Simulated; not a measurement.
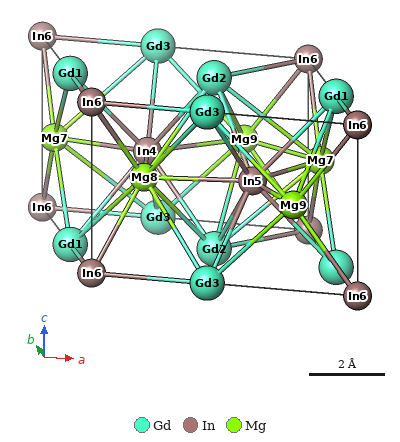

The starting structure (ball-and-stick view of the cell of the calculation, seen slightly off an axis; atoms are numbered from 1 in the order of the input). An atom can appear more than once, as a periodic image.

**Run report: GdMgIn, geometry relaxation (part 1 of 3)**

System: GdMgIn (P-62m, 9 atoms in the cell).
Method: DFT PBEsol, scalar-relativistic, plane waves, PAW, spin-polarised.

The structure derives from a Materials Project entry. Figures and captions count atoms from 1; the log counts them from 0 in places.

**Input**
```yaml
crystal:
  lattice:
    - [7.58372948, 0.0, 0.0]
    - [-3.79186474, 6.56770239, 0.0]
    - [0.0, 0.0, 4.7183008]
  atoms:
    - { symbol: Gd, position: [0.0, 0.43464545, 0.0], spin: 7.69 }
    - { symbol: Gd, position: [0.56535455, 0.56535455, 0.0], spin: 7.69 }
    - { symbol: Gd, position: [0.43464545, 0.0, 0.0], spin: 7.69 }
    - { symbol: In, position: [0.3333333333, 0.6666666667, 0.5] }
    - { symbol: In, position: [0.6666666667, 0.3333333333, 0.5] }
    - { symbol: In, position: [0.0, 0.0, 0.0] }
    - { symbol: Mg, position: [0.0, 0.75867816, 0.5] }
    - { symbol: Mg, position: [0.24132184, 0.24132184, 0.5] }
    - { symbol: Mg, position: [0.75867816, 0.0, 0.5] }
basis:
  ecutwfc: 420
kpoints:
  mp_grid: { grid: [6, 6, 8] }
hamiltonian:
  xc: pbesol
scf:
  occupations: { method: gaussian, width: 0.05 }
  lower_state_search: "off"
output:
  forces: true
  stress: true
  eigenvalues: true
  populations: true
  hubbard: { sites: [{ species: Gd, l: f }] }
  write_density: true
  write_potential: true
  elf: true
  volumetric_format: npy
magnetization:
  spin_polarized: true
relax:
  adjacent_minimum: "off"
  f_tol: 0.005
  max_steps: 80
  cell: { stress_tol: 0.05 }
```

Launch command:
```bash
dft run input.yaml --threads 8 --pin off --max-ram 14336MiB --backend cpu --events-out ev --progress --plain --runs-dir out
```

**The program's output**
```
Gd: projections on atomic orbitals take those of the free atom [Kr 4d10] 4f7 5s2 5p6 5d1 6s2, of charge +0.00 (hamiltonian.pseudopotentials.projection_atoms); the dataset's partial waves leave at most 2.5e-4 of an orbital's norm unspanned inside its sphere
Engine: dft, x86_64-unknown-linux-gnu
Pseudopotentials: kind: paw
Pseudopotential: Gd, paw, valence charge 18, recommended cutoff 420 eV (normal), Gd.paw
Pseudopotential: In, paw, valence charge 13, recommended cutoff 420 eV (normal), In.paw
Pseudopotential: Mg, paw, valence charge 10, recommended cutoff 420 eV (normal), Mg.paw
Functional definition: PBEsol
  exchange = pbesol_x
  correlation = pbesol_c
Crystal: 9 atoms, lattice volume = 235.008 Å³
Basis set: ecut = 420 eV, 4587 PW (Γ), exchange–correlation on 108×108×64 points (8 copies of the dense FFT grid, shifted against one another)
Bands: 88, of which v1, the nominal top of the filled ones, is band 62 counted from 1 (61 counted from 0)
Symmetry: 12 space group operations
Space group: P-62m (ITA 189), of the structure as read, at distance tolerance 6.2e-5 Å
Magnetic group: BNS 189.221 (UNI 1451), of the structure as read, at distance tolerance 6.2e-5 Å
k-points: 35 of 288 (time reversal used)
Non-local potential: Gd, projectors of the file, l = 0: 3, l = 1: 2, l = 2: 2, l = 3: 3
Non-local potential: In, projectors of the file, l = 0: 2, l = 1: 2, l = 2: 2, l = 3: 2
Non-local potential: Mg, projectors of the file, l = 0: 3, l = 1: 2, l = 2: 1
PAW form: soft (Blöchl's): semilocal exchange-correlation on the pseudo side does not see the compensation charge
PAW frozen core: Gd, regenerated for the run's functional, and the local potential with it (the file was generated under x = pbe(κ = 0.804, μ = 0.2195149727645171), c = pbe(β = 0.06672455060314922))
PAW frozen core: In, regenerated for the run's functional, and the local potential with it (the file was generated under x = pbe(κ = 0.804, μ = 0.2195149727645171), c = pbe(β = 0.06672455060314922))
PAW frozen core: Mg, regenerated for the run's functional, and the local potential with it (the file was generated under x = pbe(κ = 0.804, μ = 0.2195149727645171), c = pbe(β = 0.06672455060314922))
PAW one-centre angular grid: Gd, 590 points (default); XC on 64 Gauss nodes
PAW one-centre angular grid: In, 590 points (default); XC on 64 Gauss nodes
PAW one-centre angular grid: Mg, 110 points (default); XC on 64 Gauss nodes
Initial density: superposition of atomic densities (chi_scale 0.1, normalization cell)
Starting moments: Σ|m| = 23.07 μB on 3 of 9 sites
Initial wavefunctions: pseudopotential atomic-orbital guess
Functional: x = pbesol(κ = 0.804, μ = 0.12345679012345678), c = pbesol(β = 0.046)
SCF iter   1: F=—  HF=-49993.127244 eV  |F-HF|=—  |Δ(HF+E_count)|=         —  Δρ=1.75e-1 (↑1.40e-1 ↓1.75e-1)  dr2=5.18e0  dr2_m=5.33e1  M=22.014 μB ∫|m|=22.660 μB  β_m=1.00  ethr=3.10e-3  ⟨swp⟩=6.2  Hψ=25317  notcnv=0  defer=21
preconditioner: auto → Kerker (q_TF=auto, 2.449 Å⁻¹)  [metal: Δε(μ)=0.008 eV  Ē_g=11.822 eV  σ=0.050 eV  W_gap=0.09  n_scr=56 (ndim 8)  ℏωp=23.4 eV  f_vac=0.000  D(μ)=5.92/eV (n_scr^D=44)]
spin=Collinear: Kerker preconditioning applied to the charge; magnetization (m = ρ↑ − ρ↓) channel mixes plain (no charge-response kernel on spin).
SCF iter   2: F=—  HF=-49984.712745 eV  |F-HF|=—  |Δ(HF+E_count)|=    8.41e0  Δρ=1.28e-2 (↑1.14e-2 ↓1.28e-2)  dr2=1.82e0  dr2_m=1.05e-1  M=20.802 μB ∫|m|=21.083 μB  β_m=0.30  ethr=3.10e-3  ⟨swp⟩=2.5  Hψ=12571  notcnv=0  defer=670
SCF iter   3: F=—  HF=-49993.312072 eV  |F-HF|=—  |Δ(HF+E_count)|=    8.60e0  Δρ=2.39e-2 (↑8.20e-3 ↓2.39e-2)  dr2=2.47e0  dr2_m=2.62e-1  M=21.156 μB ∫|m|=21.803 μB  β_m=0.30  ethr=1.48e-3  ⟨swp⟩=2.8  Hψ=11502  notcnv=0  defer=700
SCF iter   4: F=—  HF=-49996.740772 eV  |F-HF|=—  |Δ(HF+E_count)|=    3.43e0  Δρ=1.05e-2 (↑6.09e-3 ↓1.05e-2)  dr2=3.43e-1  dr2_m=1.08e-1  M=21.136 μB ∫|m|=21.658 μB  β_m=0.30  ethr=1.48e-3  ⟨swp⟩=2.8  Hψ=10346  notcnv=0  defer=697
SCF iter   5: F=—  HF=-49998.455363 eV  |F-HF|=—  |Δ(HF+E_count)|=    1.71e0  Δρ=5.65e-3 (↑5.65e-3 ↓3.43e-3)  dr2=1.27e-1  dr2_m=1.26e-2  M=21.046 μB ∫|m|=21.411 μB  β_m=0.30  ethr=2.79e-4  ⟨swp⟩=3.0  Hψ=10662  notcnv=0  defer=690
SCF iter   6: F=—  HF=-49999.324700 eV  |F-HF|=—  |Δ(HF+E_count)|=   8.69e-1  Δρ=4.59e-3 (↑4.59e-3 ↓1.77e-3)  dr2=3.38e-2  dr2_m=1.60e-2  M=21.070 μB ∫|m|=21.451 μB  β_m=1.00  ethr=1.03e-4  ⟨swp⟩=2.5  Hψ=10710  notcnv=0  defer=690
SCF iter   7: F=—  HF=-49999.727174 eV  |F-HF|=—  |Δ(HF+E_count)|=   4.02e-1  Δρ=3.30e-3 (↑1.88e-3 ↓3.30e-3)  dr2=6.48e-3  dr2_m=1.42e-2  M=21.088 μB ∫|m|=21.474 μB  β_m=1.00  ethr=2.75e-5  ⟨swp⟩=2.5  Hψ=10763  notcnv=0  defer=690
SCF iter   8: F=—  HF=-49999.901968 eV  |F-HF|=—  |Δ(HF+E_count)|=   1.75e-1  Δρ=1.35e-3 (↑7.26e-4 ↓1.35e-3)  dr2=9.84e-3  dr2_m=2.25e-4  M=21.088 μB ∫|m|=21.472 μB  β_m=1.00  ethr=5.27e-6  ⟨swp⟩=2.0  Hψ=9845  notcnv=0  defer=690
SCF iter   9: F=—  HF=-50000.027734 eV  |F-HF|=—  |Δ(HF+E_count)|=   1.26e-1  Δρ=6.59e-4 (↑6.59e-4 ↓6.58e-4)  dr2=4.08e-3  dr2_m=6.82e-6  M=21.087 μB ∫|m|=21.466 μB  β_m=0.30  ethr=5.27e-6  ⟨swp⟩=2.0  Hψ=9075  notcnv=0  defer=690
Mixer restart at iter 9: flushing history
spin-set hold released at iteration 9 (site moments contracting): the magnetisation degrees of freedom join the quasi-Newton model from the next iteration; the mixer history was flushed
SCF iter  10: F=—  HF=-50000.094784 eV  |F-HF|=—  |Δ(HF+E_count)|=   6.71e-2  Δρ=4.76e-4 (↑4.66e-4 ↓4.76e-4)  dr2=2.19e-3  dr2_m=1.55e-5  M=21.087 μB ∫|m|=21.466 μB  β_m=0.65  ethr=3.32e-6  ⟨swp⟩=2.0  Hψ=10264  notcnv=0  defer=690
SCF iter  11: F=—  HF=-50000.163664 eV  |F-HF|=—  |Δ(HF+E_count)|=   6.89e-2  Δρ=1.39e-3 (↑4.51e-4 ↓1.39e-3)  dr2=8.49e-3  dr2_m=5.03e-4  M=21.100 μB ∫|m|=21.502 μB  β_m=0.53  ethr=1.78e-6  ⟨swp⟩=2.1  Hψ=10178  notcnv=0  defer=690
SCF iter  12: F=—  HF=-50000.162185 eV  |F-HF|=—  |Δ(HF+E_count)|=   1.48e-3  Δρ=1.37e-4 (↑9.37e-5 ↓1.37e-4)  dr2=1.38e-4  dr2_m=9.98e-6  M=21.091 μB ∫|m|=21.476 μB  β_m=0.68  ethr=1.78e-6  ⟨swp⟩=2.0  Hψ=10195  notcnv=0  defer=690
SCF iter  13: F=—  HF=-50000.162070 eV  |F-HF|=—  |Δ(HF+E_count)|=   1.16e-4  Δρ=8.43e-5 (↑8.43e-5 ↓6.38e-5)  dr2=7.11e-5  dr2_m=2.60e-6  M=21.091 μB ∫|m|=21.477 μB  β_m=0.74  ethr=1.12e-7  ⟨swp⟩=2.0  Hψ=7652  notcnv=0  defer=690
SCF iter  14: F=—  HF=-50000.162099 eV  |F-HF|=—  |Δ(HF+E_count)|=   2.90e-5  Δρ=1.00e-4 (↑1.95e-5 ↓1.00e-4)  dr2=1.50e-5  dr2_m=6.54e-6  M=21.090 μB ∫|m|=21.473 μB  β_m=0.87  ethr=5.78e-8  ⟨swp⟩=2.0  Hψ=9209  notcnv=0  defer=690
SCF iter  15: F=—  HF=-50000.162103 eV  |F-HF|=—  |Δ(HF+E_count)|=   3.98e-6  Δρ=9.77e-6 (↑4.42e-6 ↓9.77e-6)  dr2=4.48e-7  dr2_m=2.75e-8  M=21.090 μB ∫|m|=21.474 μB  β_m=0.90  ethr=1.22e-8  ⟨swp⟩=2.0  Hψ=9106  notcnv=0  defer=690
iter 16 did not close the SCF: its close was put off until two iterations running show no level that it waits for move by more than its bar (scf_convergence_deferred on its scf_iter line)
SCF iter  16: F=-50000.162103 eV  HF=-50000.162103 eV  |F-HF|=4.95e-8  |Δ(HF+E_count)|=   1.44e-7  Δρ=3.39e-6 (↑1.53e-6 ↓3.39e-6)  dr2=7.95e-8  dr2_m=3.32e-9  M=21.090 μB ∫|m|=21.474 μB  β_m=0.95  ethr=8.13e-11  ⟨swp⟩=15.5  Hψ=48857  notcnv=0
iter 17 did not close the SCF: its close was put off until two iterations running show no level that it waits for move by more than its bar (scf_convergence_deferred on its scf_iter line)
SCF iter  17: F=-50000.162103 eV  HF=-50000.162103 eV  |F-HF|=2.96e-9  |Δ(HF+E_count)|=   1.32e-8  Δρ=6.79e-7 (↑3.30e-7 ↓6.79e-7)  dr2=3.60e-9  dr2_m=1.59e-10  M=21.090 μB ∫|m|=21.474 μB  β_m=0.93  ethr=6.46e-11  ⟨swp⟩=7.0  Hψ=34578  notcnv=0
SCF iter  18: F=-50000.162103 eV  HF=-50000.162103 eV  |F-HF|=7.42e-10  |Δ(HF+E_count)|=  5.97e-10  Δρ=3.98e-7 (↑1.14e-7 ↓3.98e-7)  dr2=7.56e-10  dr2_m=5.54e-11  M=21.090 μB ∫|m|=21.474 μB  ethr=2.93e-12  ⟨swp⟩=5.6  Hψ=31219  notcnv=0
SCF 1 converged in 18 iterations: F = -50000.162103 eV  dr2 = 7.56e-10
  greatest PAW one-centre occupation: 1.000 electrons in one spin orbital (limit 2), on the Mg atom at site 8 (counted from 0), in its partial waves of l = 0
relax step   1: F+E_penalty+E_count = -50000.16210259 eV  Δ(F+E_penalty+E_count) = +0.000e0 eV  max|allowed force component| = 3.361e-2 eV/Å  Δτ_max = 0.0000 Å  P = -1.791 GPa  Ω = 235.008 Å³  (18 SCF iters, dr2 threshold 1.00e-7 eV, accepted)
Crystal: 9 atoms, lattice volume = 224.347 Å³
Basis set: ecut = 420 eV, 4419 PW (Γ), exchange–correlation on 108×108×64 points (8 copies of the dense FFT grid, shifted against one another)
Initial density: handed on by an earlier stage of this run
Starting moments: Σ|m| = 23.07 μB on 3 of 9 sites; this step starts from the density that it was given
Initial wavefunctions: those handed on with the density
iter 1 solved again at ethr=3.66e-5 eV; its pass at ethr=3.10e-3 eV (dr2=4.50e-2 eV) is discarded
SCF iter   1: F=—  HF=-50000.173789 eV  |F-HF|=—  |Δ(HF+E_count)|=         —  Δρ=1.00e-2 (↑6.30e-3 ↓1.00e-2)  dr2=4.71e-2  dr2_m=1.32e-1  M=21.131 μB ∫|m|=21.577 μB  β_m=0.30  ethr=3.66e-5  ⟨swp⟩=2.6  Hψ=26029  notcnv=0  defer=1
preconditioner: auto → Kerker (q_TF=auto, 2.468 Å⁻¹)  [metal: Δε(μ)=0.018 eV  Ē_g=12.343 eV  σ=0.050 eV  W_gap=0.19  n_scr=56 (ndim 8)  ℏωp=23.9 eV  f_vac=0.000  D(μ)=1.41/eV (n_scr^D=6)]
spin=Collinear: Kerker preconditioning applied to the charge; magnetization (m = ρ↑ − ρ↓) channel mixes plain (no charge-response kernel on spin).
SCF iter   2: F=—  HF=-50000.184860 eV  |F-HF|=—  |Δ(HF+E_count)|=   1.11e-2  Δρ=5.80e-3 (↑5.02e-3 ↓5.80e-3)  dr2=9.05e-3  dr2_m=5.95e-2  M=21.107 μB ∫|m|=21.521 μB  β_m=0.47  ethr=3.66e-5  ⟨swp⟩=2.0  Hψ=10017  notcnv=0
SCF iter   3: F=—  HF=-50000.205666 eV  |F-HF|=—  |Δ(HF+E_count)|=   2.08e-2  Δρ=3.78e-3 (↑1.73e-3 ↓3.78e-3)  dr2=1.57e-2  dr2_m=1.39e-2  M=21.110 μB ∫|m|=21.540 μB  β_m=0.45  ethr=7.35e-6  ⟨swp⟩=2.0  Hψ=11284  notcnv=0
SCF iter   4: F=—  HF=-50000.205688 eV  |F-HF|=—  |Δ(HF+E_count)|=   2.29e-5  Δρ=2.70e-4 (↑2.02e-4 ↓2.70e-4)  dr2=7.27e-4  dr2_m=3.49e-5  M=21.091 μB ∫|m|=21.492 μB  β_m=0.73  ethr=7.35e-6  ⟨swp⟩=2.0  Hψ=11567  notcnv=0  defer=6
SCF iter   5: F=—  HF=-50000.205645 eV  |F-HF|=—  |Δ(HF+E_count)|=   4.39e-5  Δρ=9.65e-5 (↑8.13e-5 ↓9.65e-5)  dr2=1.58e-4  dr2_m=1.15e-6  M=21.091 μB ∫|m|=21.485 μB  β_m=0.79  ethr=5.91e-7  ⟨swp⟩=2.3  Hψ=8776  notcnv=0  defer=6
SCF iter   6: F=—  HF=-50000.205615 eV  |F-HF|=—  |Δ(HF+E_count)|=   2.96e-5  Δρ=2.34e-5 (↑2.25e-5 ↓2.34e-5)  dr2=1.40e-5  dr2_m=4.12e-7  M=21.091 μB ∫|m|=21.485 μB  β_m=0.89  ethr=1.28e-7  ⟨swp⟩=1.7  Hψ=6241  notcnv=0  defer=6
SCF iter   7: F=—  HF=-50000.205614 eV  |F-HF|=—  |Δ(HF+E_count)|=   6.76e-7  Δρ=2.76e-5 (↑1.40e-5 ↓2.76e-5)  dr2=4.14e-6  dr2_m=1.38e-7  M=21.091 μB ∫|m|=21.485 μB  β_m=0.95  ethr=1.14e-8  ⟨swp⟩=2.0  Hψ=9633  notcnv=0  defer=6
SCF iter   8: F=-50000.205613 eV  HF=-50000.205613 eV  |F-HF|=3.70e-8  |Δ(HF+E_count)|=   1.10e-6  Δρ=5.38e-6 (↑3.90e-6 ↓5.38e-6)  dr2=7.58e-8  dr2_m=3.03e-8  M=21.091 μB ∫|m|=21.485 μB  ethr=7.32e-10  ⟨swp⟩=11.7  Hψ=48069  notcnv=0
SCF 2 converged in 8 iterations: F = -50000.205613 eV  dr2 = 7.58e-8
relax step   2: F+E_penalty+E_count = -50000.20561317 eV  Δ(F+E_penalty+E_count) = -4.351e-2 eV  max|allowed force component| = 2.384e-2 eV/Å  Δτ_max = 0.0108 Å  P = +0.664 GPa  Ω = 224.347 Å³  energy of the carried Pulay correction = +1.629e-3 eV  (8 SCF iters, dr2 threshold 9.00e-7 eV, accepted)
Crystal: 9 atoms, lattice volume = 227.114 Å³
Basis set: ecut = 420 eV, 4431 PW (Γ), exchange–correlation on 108×108×64 points (8 copies of the dense FFT grid, shifted against one another)
iter 1 solved again at ethr=3.53e-6 eV; its pass at ethr=3.10e-3 eV (dr2=4.34e-3 eV) is discarded
```

The PBEsol cell relaxation behind this (9 atoms in its input) took 57 s on 8 threads of Intel Xeon 6975P-C (Granite Rapids), with a peak memory of 1.9 GiB. The host was shared with other jobs. The program was a development build.
